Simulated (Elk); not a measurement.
```
Al
1.0
     2.82708    0.00000    0.00000
    -1.41354    2.44832    0.00000
     0.00000    0.00000   26.48249
Al
6
Direct
  0.66667 0.33333 0.28321
  0.00000 0.00000 0.36992
  0.33333 0.66667 0.45664
  0.00000 0.00000 0.54336
  0.66667 0.33333 0.63008
  0.00000 0.00000 0.71679
```

All numbers below come from Kohn-Sham DFT of a periodic cell, PBE, APW+lo (Elk).

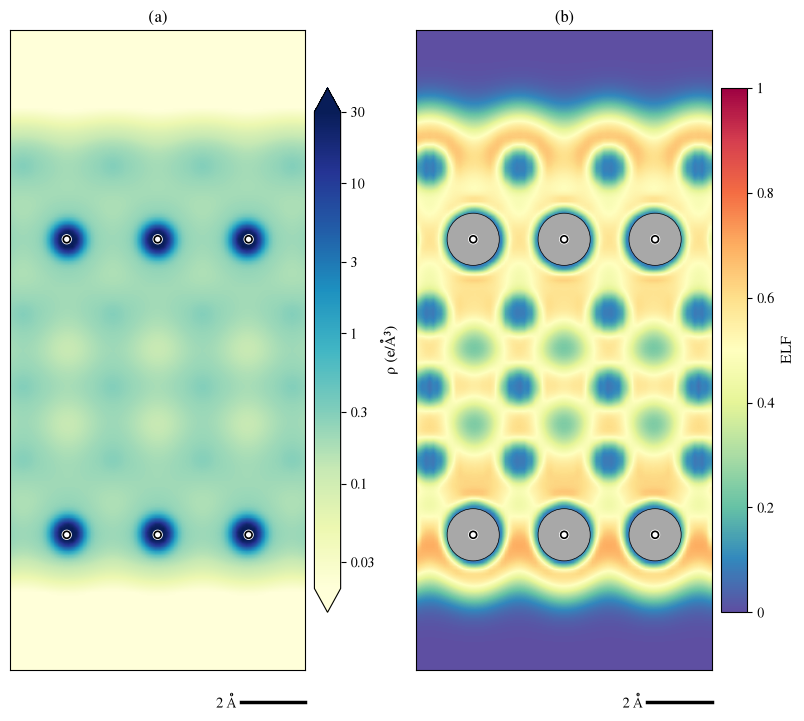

Al (slab). (a) electron density; (b) ELF on the (11̄0) plane of the calculation cell, a cut from vacuum to vacuum. Circles mark the nuclei in the plane (Al). Grey discs cover the atomic cores in the ELF map.

### Interpret the plot.

The plane passes through Al nuclei.
Atoms just off the plane (Al, 0.8 Å away) can leave unmarked features too.
Al–Al (2.83 Å): the density is about 0.21 e/Å³ at the midpoint; the ELF peaks at about 0.65 between the atoms.
The density dies away to nearly zero in the vacuum.

The PBE single point behind this (6 atoms in its input) took 3.1 min of wall time on 8 threads of Arm Neoverse V1. Command: `OMP_NUM_THREADS=8 elk`. The host was shared with other jobs.
